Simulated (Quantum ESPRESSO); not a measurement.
# S K edge and coordination

What changes at the S K edge between sites of different coordination?

Each spectrum comes from a core-hole supercell calculation (Quantum ESPRESSO XSpectra, LDA, excited-electron core hole (neutral cell), supercells with 5.6 to 6.0 Å between holes, Lorentzian half width 0.4 eV up to 4 eV, rising linearly to 1.75 eV at 25 eV (folded afterwards from narrower runs)). Logs are left out.

## (1) The absorbers

| crystal | absorber's surroundings | own zero (eV) | rising edge (eV) | first and strongest maxima up to 24 eV above its own zero, eV (height) |
| --- | --- | --- | --- | --- |
| CuS (Fm-3m) | 6 Cu at 2.44 Å (octahedral, site symmetry m-3m) | 2456.8 | 2456.8 | 0.4 eV (0.96), 4.7 eV (1.20), 8.7 eV (1.96) and 18.2 eV (0.90) |
| Cu2S (Fm-3m) | 8 Cu at 2.40 Å (cubic, site symmetry m-3m) | 2458.8 | 2459.1 | 3.1 eV (2.36) and 13.2 eV (1.02) |

The rising edge is the photon energy at which the scaled intensity first reaches 0.6 (total-energy differences, less 16.8 eV, the free-atom term for the hole's spin); it carries a common error. In the free atom LDA prices this hole about 9 eV below PBE, which is itself good to a few eV.

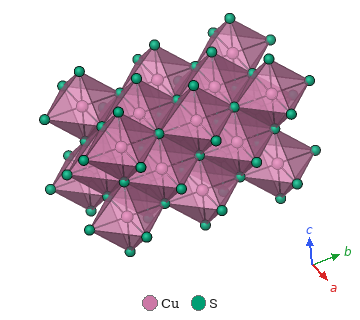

CuS (Fm-3m) (copper pink, sulfur teal). 1×2×1 conventional cells are drawn. Some periodic images of atoms are drawn too.

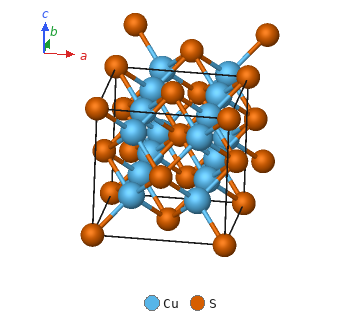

Cu2S (Fm-3m) (copper blue, sulfur orange). 1×2×1 conventional cells are drawn. Some periodic images of atoms are drawn too.

## (2) The spectra

Energy from 2456.8 eV, the lowest zero; each curve has a mean of 1 over its first 20 eV:

| E (eV) | CuS | Cu2S |
| --- | --- | --- |
| -2.0 | 0.08 | 0.05 |
| -0.5 | 0.28 | 0.07 |
| 1.0 | 0.54 | 0.14 |
| 2.5 | 0.32 | 0.71 |
| 4.0 | 0.87 | 1.39 |
| 5.5 | 1.10 | 2.10 |
| 7.0 | 1.62 | 1.63 |
| 8.5 | 1.94 | 0.93 |
| 10.0 | 1.47 | 0.72 |
| 11.5 | 0.93 | 0.67 |
| 13.0 | 0.89 | 0.87 |
| 14.5 | 0.77 | 0.99 |
| 16.0 | 0.76 | 0.97 |
| 17.5 | 0.88 | 0.72 |
| 19.0 | 0.89 | 0.64 |
| 20.5 | 0.83 | 0.63 |
| 22.0 | 0.77 | 0.64 |
| 23.5 | 0.71 | 0.66 |
| 25.0 | 0.73 | 0.79 |
| 26.5 | 0.78 | 0.92 |
| 28.0 | 0.81 | 0.89 |
| 29.5 | 0.83 | 0.80 |
| 31.0 | 0.78 | 0.77 |

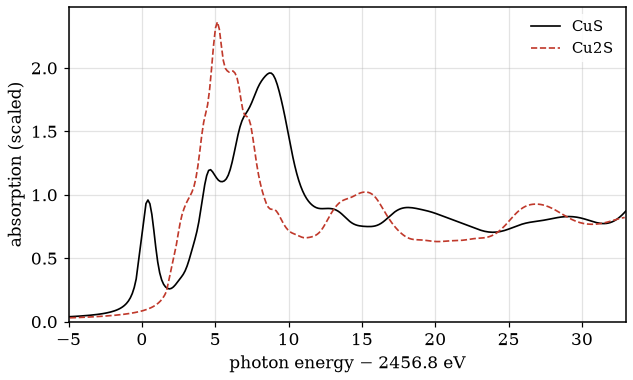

The S K edges.

## (3) Reading

After the best relative shift (up to 4 eV allowed) the shapes differ by 29 % r.m.s. (of the curve's own r.m.s. level). Between 0 and 20 eV on the axis shown, they part most near 5.2 eV, where Cu2S (Fm-3m) is higher by 1.2. The rising edges span 2.3 eV, lowest for CuS (Fm-3m). The higher edge belongs to the site with more neighbours (8 against 6). A K edge sees empty p states on the absorber.

 Lifetime broadening is put in by hand, and intensities beyond about 20 eV depend on it. An odd electron count makes a spin-paired run metallic (right for a metal, not for a magnetic or distorted insulator) in CuS (Fm-3m). All cells keep the holes under 6.5 Å apart, so shapes are probably not fully converged. The structures are entries of the Materials Project (computed), used as given.

Wall times in the study that this comes from, which may hold more runs than are used here (LDA), on shared hosts:

| program | run | formula | atoms | k-mesh | cutoff | core hole | hardware | runs | wall time |
| --- | --- | --- | --- | --- | --- | --- | --- | --- | --- |
| Quantum ESPRESSO's pw.x | SCF | Cu2S | 3 | 8×8×8 | 46 Ry | – | 4 MPI ranks of Intel Xeon 6975P-C (Granite Rapids) | 1 | 4.1 s |
| Quantum ESPRESSO's pw.x | SCF | Cu2S | 12 | 5×5×5 | 46 Ry | – | 4 MPI ranks of Intel Xeon 6975P-C (Granite Rapids) | 1 | 19 s |
| Quantum ESPRESSO's ld1.x | pseudopotential | Cu2S | 12 | – | – | XCH | 1 thread of Intel Xeon 6975P-C (Granite Rapids) | 1 | 0.86 s |
| Quantum ESPRESSO's pw.x | SCF | Cu2S | 12 | 5×5×5 | 46 Ry | XCH | 4 MPI ranks of Intel Xeon 6975P-C (Granite Rapids) | 1 | 19 s |
| Quantum ESPRESSO's xspectra.x | absorption spectrum | Cu2S | 12 | 6×6×6 | 46 Ry | XCH | 4 MPI ranks of Intel Xeon 6975P-C (Granite Rapids) | 1 | 87 s |
| Quantum ESPRESSO's pw.x | SCF | Cu2S | 12 | 3×3×3 | 46 Ry | – | 4 MPI ranks of Intel Xeon 6975P-C (Granite Rapids) | 1 | 9.3 s |
| Quantum ESPRESSO's pw.x | SCF | CuS | 2 | 9×9×9 | 46 Ry | – | 4 MPI ranks of Arm Neoverse V2 | 1 | 2.7 s |
| Quantum ESPRESSO's pw.x | SCF | CuS | 12 | 5×5×5 | 46 Ry | – | 4 MPI ranks of Arm Neoverse V2 | 1 | 1.8 min |
| Quantum ESPRESSO's ld1.x | pseudopotential | CuS | 12 | – | – | XCH | 1 thread of Arm Neoverse V2 | 1 | 0.65 s |
| Quantum ESPRESSO's pw.x | SCF | CuS | 12 | 5×5×5 | 46 Ry | XCH | 4 MPI ranks of Arm Neoverse V2 | 2 | 1.7 min each |
| Quantum ESPRESSO's xspectra.x | absorption spectrum | CuS | 12 | 5×6×6 | 46 Ry | XCH | 4 MPI ranks of Arm Neoverse V2 | 1 | 3.7 min |

Each time is that of one step. Some steps read the files of earlier runs, which need not all be listed here.

[Hosts, paths, dates, database ids (printed as entryN), source tags and the programs' standing remarks are cut or masked in the printed files.]

[This study's Quantum ESPRESSO runs used version 7.5.]
